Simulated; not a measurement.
# SrO (Fm-3m): Br_O, q = +1

Wanted: the geometry of Br_O at charge +1 in SrO (Fm-3m), and the states that it brings. We take a cell of 54 host atoms with 1 O taken out and 1 Br put in.

Method: plane-wave PAW DFT, r2SCAN; relaxation and single points of a defect supercell at fixed charge in a uniform background.

## Step 1: The structure

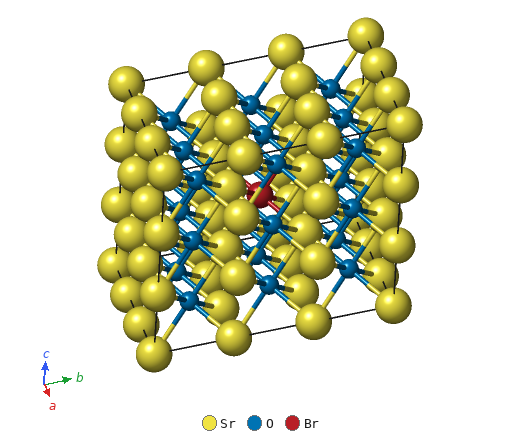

The cell as given, slightly off an axis (strontium yellow, oxygen blue, bromine red). Bonds to atoms that aren't drawn are left out. Some periodic images of atoms are drawn too.

The cell holds 54 atoms: 27 Sr, 26 O and 1 Br. Its edges and angles: a = 10.947 Å, b = 10.947 Å, c = 10.947 Å, α = 60.0°, β = 60.0°, γ = 60.0°. It derives from SrO (space group Fm-3m). Nearest the centre at fractional (0.667, 0.667, 0.333): Br52 at 0.00 Å, Sr27 at 2.58 Å, Sr33 at 2.58 Å, Sr31 at 2.58 Å, Sr43 at 2.58 Å, Sr45 at 2.58 Å, Sr49 at 2.58 Å, O46 at 3.65 Å. The cell carries charge +1.

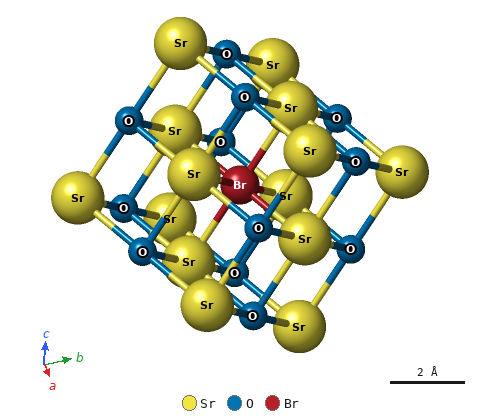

The atoms within 5 Å of the centre.

As a file:

```xyz
54
Lattice="0.0000 7.7404 7.7404 7.7404 0.0000 7.7404 7.7404 7.7404 0.0000" Properties=species:S:1:pos:R:3 pbc="T T T"
Sr    2.5801    2.5801    2.5801
O     0.0000    0.0000    0.0000
Sr    5.1603    5.1603    2.5801
O     2.5801    2.5801    0.0000
Sr    7.7404    7.7404    2.5801
O     5.1603    5.1603    0.0000
Sr    5.1603    2.5801    5.1603
O     2.5801    0.0000    2.5801
Sr    7.7404    5.1603    5.1603
O     5.1603    2.5801    2.5801
Sr   10.3205    7.7404    5.1603
O     7.7404    5.1603    2.5801
Sr    7.7404    2.5801    7.7404
O     5.1603    0.0000    5.1603
Sr   10.3205    5.1603    7.7404
O     7.7404    2.5801    5.1603
Sr   12.9007    7.7404    7.7404
O    10.3205    5.1603    5.1603
Sr    2.5801    5.1603    5.1603
O     0.0000    2.5801    2.5801
Sr    5.1603    7.7404    5.1603
O     2.5801    5.1603    2.5801
Sr    7.7404   10.3205    5.1603
O     5.1603    7.7404    2.5801
Sr    5.1603    5.1603    7.7404
O     2.5801    2.5801    5.1603
Sr    7.7404    7.7404    7.7404
O     5.1603    5.1603    5.1603
Sr   10.3205   10.3205    7.7404
O     7.7404    7.7404    5.1603
Sr    7.7404    5.1603   10.3205
O     5.1603    2.5801    7.7404
Sr   10.3205    7.7404   10.3205
O     7.7404    5.1603    7.7404
Sr   12.9007   10.3205   10.3205
O    10.3205    7.7404    7.7404
Sr    2.5801    7.7404    7.7404
O     0.0000    5.1603    5.1603
Sr    5.1603   10.3205    7.7404
O     2.5801    7.7404    5.1603
Sr    7.7404   12.9007    7.7404
O     5.1603   10.3205    5.1603
Sr    5.1603    7.7404   10.3205
O     2.5801    5.1603    7.7404
Sr    7.7404   10.3205   10.3205
O     5.1603    7.7404    7.7404
Sr   10.3205   12.9007   10.3205
O     7.7404   10.3205    7.7404
Sr    7.7404    7.7404   12.9007
O     5.1603    5.1603   10.3205
Sr   10.3205   10.3205   12.9007
Br    7.7404    7.7404   10.3205
Sr   12.9007   12.9007   12.9007
O    10.3205   10.3205   10.3205
```

Known beforehand: the electronic dielectric constant, 3.86, and the static one, 21.43, computed on the host (DFPT, PBEsol, on the r2SCAN cell), and a cell off the functional's own equilibrium shifts the ionic part.

The cell's shortest repeat is 10.9 Å.

## Step 2: Relaxing the atoms, r2SCAN

Random displacements of about 0.05 Å break the site symmetry at the start, so that the relaxation can reach a distorted minimum if there is one. Forces are taken at one point at (¼, ¼, ¼). The cell holds 1 electron fewer than the neutral one, with a uniform background that keeps it neutral on the whole.

Input file qp1.relax/input.yaml:

```yaml
crystal:
  lattice:
    - [0.0, 2.58013597, 2.58013597]
    - [2.58013597, 0.0, 2.58013597]
    - [2.58013597, 2.58013597, 0.0]
  atoms:
    - { symbol: Sr, position: [0.5, 0.5, 0.5] }
    - { symbol: O, position: [0.0, 0.0, 0.0] }
  supercell: [3, 3, 3]
  defects: [{ substitution: { at: 51, symbol: Br } }]
total_charge: 1
basis:
  ecutwfc: 500
  xc_grid: 2
hamiltonian:
  xc: r2scan
  pseudopotentials: { kind: paw, paw: { folder: soft_1 } }
kpoints:
  mp_grid: { grid: [1, 1, 1], shift: [0.25, 0.25, 0.25] }
scf:
  occupations: { method: fixed }
  max_iter: 80
output:
  forces: true
  charged_corrections: { epsilon: 3.86, static_epsilon: 21.43 }
relax:
  f_tol: 0.02
  max_steps: 80
  random_displacement: { amplitude: 0.05, seed: 1016 }
checkpoint:
  write: "../qp1.relax.run"
  compress: false
  write_wavefunctions: true
  write_every: 100000
```

The run is started by

```sh
$ dft run input.yaml --threads 4 --pin off --max-ram 15073MiB --backend cpu --events-out ev --progress --plain --runs-dir out
```

Numbers of over 12 decimals in the logs are rounded to 6 here.

The log of the run:

```text
[... repeated set-up lines and file paths are left out, and long positions are rounded to six places ...]
Engine: dft, aarch64-unknown-linux-gnu
Pseudopotentials: kind: paw
Pseudopotential: Sr, paw, valence charge 10, recommended cutoff 500 eV (meta_gga), soft_1/Sr.paw
Pseudopotential: O, paw, valence charge 6, recommended cutoff 500 eV (meta_gga), soft_1/O.paw
Pseudopotential: Br, paw, valence charge 7, recommended cutoff 500 eV (meta_gga), soft_1/Br.paw
Functional definition: r2SCAN
  parameter k0 = 0.174
  parameter k1 = 0.065
  parameter a1 = 4.9479
  exchange = r2scan_x(k0 = k0, k1 = k1, a1 = a1)
  correlation = r2scan_c
Crystal: 54 atoms, lattice volume = 927.516 Å³
Basis set: ecut = 500 eV, 23505 PW (Γ), exchange–correlation on 160×160×160 points (8 copies of the dense FFT grid, shifted against one another)
Bands: 270, of which v1, the nominal top of the filled ones, is band 216 counted from 1 (215 counted from 0)
Symmetry: 1 space group operations
k-points: 1
Non-local potential: Sr, projectors of the file, l = 0: 3, l = 1: 2, l = 2: 2
Non-local potential: O, projectors of the file, l = 0: 2, l = 1: 2, l = 2: 1
Non-local potential: Br, projectors of the file, l = 0: 2, l = 1: 2, l = 2: 2
PAW form: soft (Blöchl's): semilocal exchange-correlation on the pseudo side does not see the compensation charge
PAW frozen core: Sr, regenerated for the run's functional (the file was generated under x = pbe(κ = 0.804, μ = 0.219515), c = pbe(β = 0.066725))
PAW frozen core: O, regenerated for the run's functional (the file was generated under x = pbe(κ = 0.804, μ = 0.219515), c = pbe(β = 0.066725))
PAW frozen core: Br, regenerated for the run's functional (the file was generated under x = pbe(κ = 0.804, μ = 0.219515), c = pbe(β = 0.066725))
PAW one-centre angular grid: Sr, 302 points (default); XC on 160 Gauss nodes
PAW one-centre angular grid: O, 302 points (default); XC on 160 Gauss nodes
PAW one-centre angular grid: Br, 302 points (default); XC on 160 Gauss nodes
Initial density: superposition of atomic densities (chi_scale 0.1, normalization cell, long waves kept (reshape's long-wave potential 0.07 eV rms))
Initial wavefunctions: pseudopotential atomic-orbital guess
Functional: x = r2scan, c = r2scan; τ floored in thin density (d = 2e-4 eV/Å³)
SCF iter   1: F=—  HF=-113660.593991 eV  |F-HF|=—  |Δ(HF+E_count)|=         —  Δρ=7.07e-2  dr2=3.77e1  dr2_τ=1.92e0  ethr=3.10e-3  ⟨swp⟩=13.0  Hψ=1335  notcnv=0  defer=50
preconditioner: auto → Resta (q_TF=auto, 2.402 Å⁻¹)  ε∞=3.1  [insulator: Δε(μ)=2.793 eV  Ē_g=16.193 eV  n_scr=228 (ndim 8)  ℏωp=23.7 eV  f_vac=0.000  ε∞_Penn≈3.1]
SCF iter   2: F=—  HF=-113659.731402 eV  |F-HF|=—  |Δ(HF+E_count)|=   8.63e-1  Δρ=2.89e-2  dr2=1.04e1  dr2_τ=1.15e0  ethr=3.10e-3  ⟨swp⟩=6.0  Hψ=630  notcnv=0  defer=50
SCF iter   3: F=—  HF=-113659.436717 eV  |F-HF|=—  |Δ(HF+E_count)|=   2.95e-1  Δρ=1.59e-2  dr2=2.46e0  dr2_τ=1.64e-1  ethr=2.41e-3  ⟨swp⟩=4.0  Hψ=307  notcnv=0  defer=51
SCF iter   4: F=—  HF=-113660.031964 eV  |F-HF|=—  |Δ(HF+E_count)|=   5.95e-1  Δρ=5.84e-3  dr2=3.69e-1  dr2_τ=1.90e-2  ethr=5.70e-4  ⟨swp⟩=5.0  Hψ=379  notcnv=0  defer=52
SCF iter   5: F=—  HF=-113660.067371 eV  |F-HF|=—  |Δ(HF+E_count)|=   3.54e-2  Δρ=2.17e-3  dr2=4.05e-2  dr2_τ=3.52e-3  ethr=8.53e-5  ⟨swp⟩=5.0  Hψ=398  notcnv=0  defer=52
SCF iter   6: F=—  HF=-113660.062596 eV  |F-HF|=—  |Δ(HF+E_count)|=   4.78e-3  Δρ=4.03e-4  dr2=1.54e-3  dr2_τ=1.24e-4  ethr=9.37e-6  ⟨swp⟩=4.0  Hψ=371  notcnv=0  defer=52
SCF iter   7: F=—  HF=-113660.065075 eV  |F-HF|=—  |Δ(HF+E_count)|=   2.48e-3  Δρ=1.26e-4  dr2=1.16e-4  dr2_τ=1.51e-5  ethr=3.56e-7  ⟨swp⟩=2.0  Hψ=411  notcnv=0  defer=52
SCF iter   8: F=—  HF=-113660.065088 eV  |F-HF|=—  |Δ(HF+E_count)|=   1.25e-5  Δρ=4.98e-5  dr2=2.05e-5  dr2_τ=1.76e-6  ethr=2.67e-8  ⟨swp⟩=2.0  Hψ=298  notcnv=0  defer=52
SCF iter   9: F=-113660.065083 eV  HF=-113660.065084 eV  |F-HF|=1.19e-6  |Δ(HF+E_count)|=   3.31e-6  Δρ=1.44e-5  dr2=1.85e-6  dr2_τ=2.01e-7  ethr=2.31e-9  ⟨swp⟩=5.0  Hψ=918  notcnv=0
SCF 1 converged in 9 iterations: F = -113660.065083 eV  dr2 = 1.85e-6
  greatest PAW one-centre occupation: 0.989 electrons in one spin orbital (limit 2), on the Sr atom at site 26 (counted from 0), in its partial waves of l = 0
relax step   1: F+E_penalty+E_count = -113660.06508323 eV  Δ(F+E_penalty+E_count) = +0.000e0 eV  max|allowed force component| = 6.125e0 eV/Å  Δτ_max = 0.0000 Å  (9 SCF iters, dr2 threshold 1.00e-5 eV, accepted)
[... the SCF cycles and remarks between the steps are left out from here to the last step ...]
relax step   2: F+E_penalty+E_count = -113663.60424973 eV  Δ(F+E_penalty+E_count) = -3.539e0 eV  max|allowed force component| = 1.587e0 eV/Å  Δτ_max = 0.1950 Å  (6 SCF iters, dr2 threshold 1.00e-4 eV, accepted)
relax step   3: F+E_penalty+E_count = -113664.23026338 eV  Δ(F+E_penalty+E_count) = -6.260e-1 eV  max|allowed force component| = 8.554e-2 eV/Å  Δτ_max = 0.1251 Å  (6 SCF iters, dr2 threshold 1.00e-4 eV, accepted)
relax step   4: F+E_penalty+E_count = -113664.24201180 eV  Δ(F+E_penalty+E_count) = -1.175e-2 eV  max|allowed force component| = 2.772e-2 eV/Å  Δτ_max = 0.0171 Å  (6 SCF iters, dr2 threshold 4.57e-7 eV, accepted)
SCF iter   1: F=—  HF=-113664.240231 eV  |F-HF|=—  |Δ(HF+E_count)|=         —  Δρ=8.82e-5  dr2=8.47e-5  dr2_τ=6.98e-4  ethr=9.31e-8  ⟨swp⟩=5.0  Hψ=702  notcnv=0  defer=52
SCF iter   2: F=—  HF=-113664.242154 eV  |F-HF|=—  |Δ(HF+E_count)|=   1.92e-3  Δρ=4.19e-5  dr2=1.61e-5  dr2_τ=1.43e-6  ethr=1.96e-8  ⟨swp⟩=2.0  Hψ=495  notcnv=0  defer=52
SCF iter   3: F=—  HF=-113664.242151 eV  |F-HF|=—  |Δ(HF+E_count)|=   3.26e-6  Δρ=2.04e-5  dr2=3.25e-6  dr2_τ=4.96e-7  ethr=3.74e-9  ⟨swp⟩=2.0  Hψ=410  notcnv=0  defer=52
SCF iter   4: F=—  HF=-113664.242151 eV  |F-HF|=—  |Δ(HF+E_count)|=   2.85e-7  Δρ=5.46e-6  dr2=1.97e-7  dr2_τ=1.75e-8  ethr=7.52e-10  ⟨swp⟩=2.0  Hψ=412  notcnv=0  defer=52
SCF iter   5: F=-113664.242151 eV  HF=-113664.242151 eV  |F-HF|=6.93e-9  |Δ(HF+E_count)|=   8.16e-8  Δρ=1.54e-6  dr2=1.96e-8  dr2_τ=2.65e-9  ethr=2.31e-11  ⟨swp⟩=4.0  Hψ=895  notcnv=0
SCF 5 converged in 5 iterations: F = -113664.242151 eV  dr2 = 1.96e-8
relax step   5: F+E_penalty+E_count = -113664.24215066 eV  Δ(F+E_penalty+E_count) = -1.389e-4 eV  max|allowed force component| = 2.615e-3 eV/Å  Δτ_max = 0.0018 Å  (5 SCF iters, accepted)
NSCF: frozen V_eff on 1 k-points
the band table was solved once a step of the walk had ended and its energy, with any forces and stress, was formed, with the checks that follow a solve (1431 applications of the Hamiltonian). They found nothing against the state; [...]
iter 1 solved again at ethr=4.53e-12 eV; its pass at ethr=3.10e-3 eV (dr2=1.96e-8 eV) is discarded
SCF iter   1: F=—  HF=-113664.242151 eV  |F-HF|=—  |Δ(HF+E_count)|=         —  Δρ=1.54e-6  dr2=1.95e-8  dr2_τ=2.63e-9  ethr=4.53e-12  ⟨swp⟩=3.0  Hψ=991  notcnv=0
SCF iter   2: F=-113664.242151 eV  HF=-113664.242151 eV  |F-HF|=6.11e-10  |Δ(HF+E_count)|=   2.49e-9  Δρ=6.06e-7  dr2=3.42e-9  dr2_τ=6.14e-10  ethr=4.52e-12  ⟨swp⟩=4.0  Hψ=746  notcnv=0
SCF 6 converged in 2 iterations: F = -113664.242151 eV  dr2 = 3.42e-9
NSCF: frozen V_eff on 1 k-points
the band table was solved once a step of the walk had ended and its energy, with any forces and stress, was formed, with the checks that follow a solve (965 applications of the Hamiltonian). They found nothing against the state; [...]
SCF converged after 2 iterations
Free energy (F): -113664.242151 eV
Harris-Foulkes:  -113664.242151 eV  (|F-HF|=6.11e-10)
Internal energy: -113664.242151 eV  (E = F + TS)
E sigma→0 (E₀):  -113664.242151 eV
Fermi energy:    7.674404 eV
--- Per-component energies (eV) ---
  E_band       = -1842.708138
  E_kinetic    = 10920.448557
  E_local      = -23761.723879  (includes V_loc(G=0)·N_el)
  E_nonlocal   = 7674.374714
  E_hartree    = 6348.702281
  E_xc         = -6539.321665
  E_vxc        = -7460.377376  (∫ρ·V_xc dr)
  E_paw        = -79832.374192  (= ΣΔE_a)
  E_vpaw       = -2337.749935  (= ΣTr[D̂ρ^β])
  E_aug_tail   = 0.007238  (compensation charges beyond the density's cutoff)
  E_vtau       = 424.906558  (kinetic-family band-sum trace: ∫τ·v_τ [+ j·A + Jᵃ·Aᵃ] dr)
  E_ewald      = -28469.423565
  E_core_change = -4.931640  (= ΣΔE_core)
  E_smearing   = -0.000000  (= −TS)
  E_closure    = 0.000000  (closes the sum)
  E_deformation_potential = 18.773295  (in the stress; not in F)
  Σ components = -113664.242151   (vs F -113664.242151, Δ=0.00e0)
--- Forces (eV/Å), atoms counted from 1 ---
  atom   1  Sr    -0.00007695    -0.00020533     0.00030945
  atom   2  O      0.00002060    -0.00034966    -0.00051623
  [... 24 atoms left out ...]
  atom  27  Sr     0.00012934     0.00015025    -0.00207498
  [... 3 atoms left out ...]
  atom  31  Sr     0.00010852    -0.00268352     0.00002284
  [... 1 atom left out ...]
  atom  33  Sr     0.00230303     0.00018164     0.00036764
  [... 2 atoms left out ...]
  atom  36  O     -0.00027255    -0.00013568     0.00045857
  [... 6 atoms left out ...]
  atom  43  Sr    -0.00251033    -0.00005944    -0.00011276
  [... 1 atom left out ...]
  atom  45  Sr     0.00026607     0.00239296     0.00022580
  [... 2 atoms left out ...]
  atom  48  O      0.00012851    -0.00056799     0.00045565
  atom  49  Sr     0.00035997     0.00030202     0.00281156
  [... 2 atoms left out ...]
  atom  52  Br     0.00039415    -0.00025712    -0.00040764
  [... 1 atom left out ...]
  atom  54  O     -0.00032007    -0.00048149     0.00017545
  max |Σ_I F_I| component: 6.87e-3 eV/Å
--- Charged-cell corrections in eV (Makov–Payne, q = +1.000 e, ε = 21.430) ---
  F (periodic)     = -113664.242151  (uncorrected; the corrections below are reported, never added to it)
  E_corr1          = +0.099502  (monopole, q²α_M/2εL)
  F Makov-Payne    = -113664.142649  (F + E_corr1; no measured alignment; for a localised charge, not one spread in a band: unchecked)
  no potential alignment in this run, which stands beside a crystal: run the host's input off dft write-host-input, and read the two finished runs by dft place-levels (neither reads a slab, a wire or a sheet, whose cell leaves a vacuum)
--- Band table (eV) ---
  k-point 0: bands = ["-25.6974", "-25.6655", "-25.6573", "-25.6573", [... 262 left out ...] "15.7444", "15.7445", "15.7619", "15.8972"]
--- Relaxed structure (5 steps of the walk, 5 accepted, 0 SCFs on fresh bases) ---
  F+E_penalty+E_count = -113664.24215066 eV   max|allowed force component| = 2.615e-3 eV/Å
  atoms:
    - { symbol: Sr, position: [0.165761, 0.167370, 0.167812] }
    - { symbol: O, position: [0.002245, 0.003831, -0.002866] }
    [... 24 atoms left out ...]
    - { symbol: Sr, position: [0.482660, 0.484253, 0.516706] }
    [... 3 atoms left out ...]
    - { symbol: Sr, position: [0.482654, 0.850513, 0.150449] }
    [... 1 atom left out ...]
    - { symbol: Sr, position: [0.482606, 0.850486, 0.516692] }
    [... 2 atoms left out ...]
    - { symbol: O, position: [0.332503, 0.667368, 0.666854] }
    [... 6 atoms left out ...]
    - { symbol: Sr, position: [0.848915, 0.484253, 0.150456] }
    [... 1 atom left out ...]
    - { symbol: Sr, position: [0.848886, 0.484207, 0.516685] }
    [... 2 atoms left out ...]
    - { symbol: O, position: [0.665783, 0.334086, 0.666825] }
    - { symbol: Sr, position: [0.848886, 0.850484, 0.150409] }
    [... 2 atoms left out ...]
    - { symbol: Br, position: [0.665776, 0.667365, 0.333570] }
    [... 1 atom left out ...]
    - { symbol: O, position: [0.665725, 0.667346, 0.666825] }
```

Run time: 99 s. Hardware: 4 threads of Arm Neoverse V2, shared host; peak memory 2.2 GiB; 6.2 min of CPU time.

The steps of the relaxation:

```
step  energy less that of the first step (eV)  largest force component (eV/Å)
   1                                   0.0000                          6.1248
   2                                  -3.5392                          1.5869
   3                                  -4.1652                          0.0855
   4                                  -4.1769                          0.0277
   5                                  -4.1771                          0.0026
```

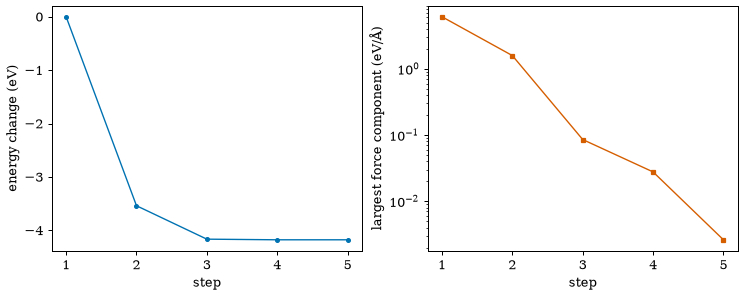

Energy and largest force along the relaxation.

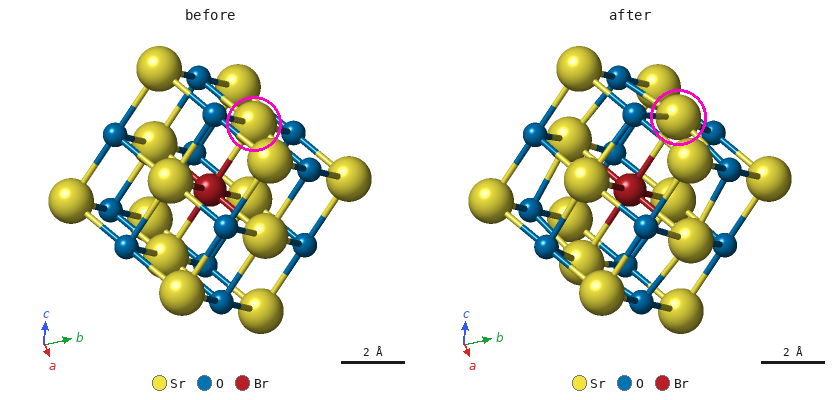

Before and after: the atoms that start within 5 Å of the centre. Sr33, which moves most, is ringed if it is among them.

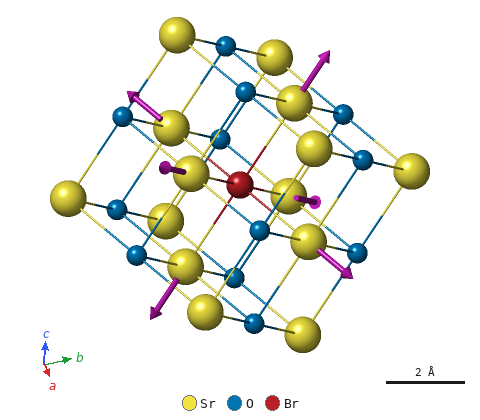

Displacements in the relaxation from the typed sites near the centre, exaggerated, the mean shift taken out; the longest in the cell stands for 0.25 Å.

The atoms that moved most (Å, from the sites as typed, ahead of the random displacement, the mean shift of all atoms taken out):

```
atom      dx      dy      dz  length
Sr33   0.255   0.000   0.000   0.255
Sr49   0.000   0.000   0.255   0.255
Sr31   0.000  -0.255   0.000   0.255
Sr45   0.000   0.255   0.000   0.255
Sr43  -0.255   0.000   0.000   0.255
Sr27   0.000   0.000  -0.255   0.255
 O24   0.049   0.000   0.000   0.049
  O2   0.000   0.000   0.049   0.049
```

The largest force component ends at 0.0026 eV/Å, within the tolerance of 0.02 eV/Å. The energy fell by 4.18 eV, counted from the randomly displaced start.

Neighbours of Br52 at the end:

```
atom  distance (Å)
Sr45         2.835
Sr43         2.835
Sr27         2.835
Sr49         2.835
Sr31         2.835
Sr33         2.835
 O46         3.648
 O16         3.648
 O50         3.648
 O54         3.648
 O34         3.648
 O40         3.648
 O10         3.648
 O48         3.648
 O14         3.648
 O36         3.648
```

(Part 1 of 2 ends here.)

[Logs are printed without paths, hosts, clocks, repeated set-up lines and the standing remarks that a program may print on its own settings, such as how far it seeks lower states.]

[Hosts, paths, dates, database ids (printed as entryN), source tags and the programs' standing remarks are cut or masked in the printed files.]

[A defect's name tells the site on which it was built; relaxed atoms can leave that site.]

[For some hosts the program warned that the k-mesh of the response run may be too coarse for force constants and the static dielectric constant; such warnings are not shown here.]
